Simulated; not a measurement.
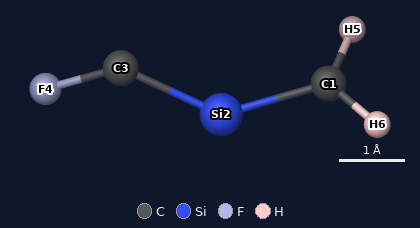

**Figure 1.** The input geometry (ball-and-stick view, seen at a tilt; atoms are numbered from 1 in the order of the input). Bond lengths as drawn: C–F 1.36 Å, C–H 1.09 Å and C–Si 1.74 Å.

# Single-point calculation, with input and output: C₂H₂FSi (charge −1)

C₂H₂FSi, charge −1, computed with RKS PBE0-D4/def2-TZVPPD.

The geometry comes from this level: PBE0-D4/def2-TZVPD.

### The input
```yaml
crystal:
  periodic: [false, false, false]
  atoms:
    - {symbol: C, position_ang: [-0.858812, 1.006237, -0.351008]}
    - {symbol: Si, position_ang: [0.053636, -0.476147, -0.286371]}
    - {symbol: C, position_ang: [1.503700, -1.088755, 0.454223]}
    - {symbol: F, position_ang: [1.756091, -2.339295, 0.927872]}
    - {symbol: H, position_ang: [-1.128582, 1.575858, 0.533750]}
    - {symbol: H, position_ang: [-1.326035, 1.322103, -1.278464]}
basis:
  gaussian: {orbitals: "def2-TZVPPD.json"}
total_charge: -1
hamiltonian: {xc: pbe0, dispersion: d4}
output: {orbitals: {seedname: orbitals}}
```

Command:
```bash
dft run in.yaml --threads 2 --pin off --events-out ev --progress --plain --max-ram 4352MiB
```

### Log
```
Functional definition: PBE0
  name "PBE0"
  cite "Adamo & Barone, J. Chem. Phys. 110, 6158 (1999) doi:10.1063/1.478522"
  cite "Perdew, Burke & Ernzerhof, Phys. Rev. Lett. 77, 3865 (1996) doi:10.1103/PhysRevLett.77.3865"
  parent pbe
  parameter a = 0.25
  parameter kappa = 0.804
  parameter beta = 0.06672455060314922
  exchange = (1 - a)*pbe_x(kappa = kappa, mu = beta*pi^2/3) + a*exact_x
  correlation = pbe_c(beta = beta)
985 factors; their error is unknown
mean field evaluation 1: about -12681.0902 eV, gradient 6.4e1 eV
mean field evaluation 2: about -12628.1098 eV, gradient 1.4e2 eV
mean field evaluation 4: about -12687.9930 eV, gradient 3.1e1 eV
mean field evaluation 8: about -12690.6904 eV, gradient 2.1e-1 eV
mean field evaluation 16: about -12690.7162 eV, gradient 7.1e-4 eV
mean field -12690.71616820 eV, -466.3752171049 hartree, gradient 5.7e-5 eV, S^2 0.000000; 0 other end points of the search recorded, 0 dependent functions left out
reference -12690.71620627 eV, -466.3752185039 hartree; 19, 19 occupied and 177, 177 virtual orbitals, 985 factors
Total energy: -12690.82532109 eV, -466.3792283998 hartree
```

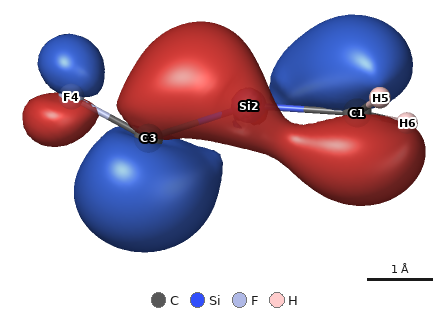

**Figure 2.** The HOMO at ±0.1 Å⁻³ᐟ² (blue and red are the two phases), seen from the side. Its weight (Hirshfeld) is mainly on C3 (45 %), Si2 (20 %), C1 (20 %) and F4 (10 %). Its energy is −0.20 eV.

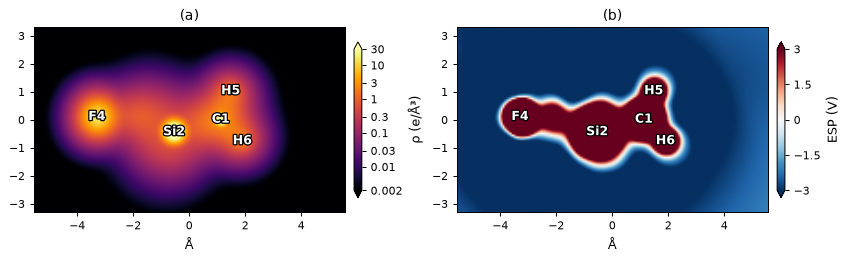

**Figure 3.** (a) electron density; (b) electrostatic potential on the plane of atoms Si2, C1 and H6. C–Si (1.74 Å): ρ at the midpoint is about 1.1 e/Å³. C–H (1.09 Å): ρ at the midpoint is about 1.9 e/Å³.

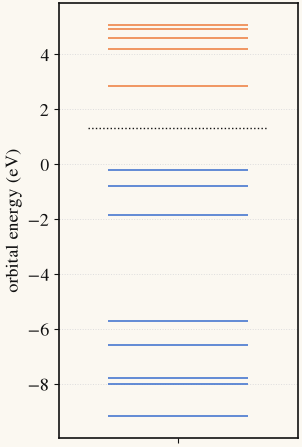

**Figure 4.** Orbital energies near the frontier; the dotted line parts filled from empty levels, and levels within 0.02 eV of each other stand side by side. Highest filled −0.20 eV, lowest empty 2.86 eV, 3.06 eV apart.

### Summary

- outcome: converged
- total energy: −12690.8253 eV
- mean-field energy: −12690.7162 eV
- dispersion energy: −0.1091 eV
- SCF solution under orbital rotations: stable
- HOMO: −0.20 eV
- LUMO: 2.86 eV
- hardware: 2 threads of Arm Neoverse V2, 23 GiB of memory available, shared host
- wall time: 2.9 s (CPU time 5.6 s)
- peak memory: 0.37 GiB
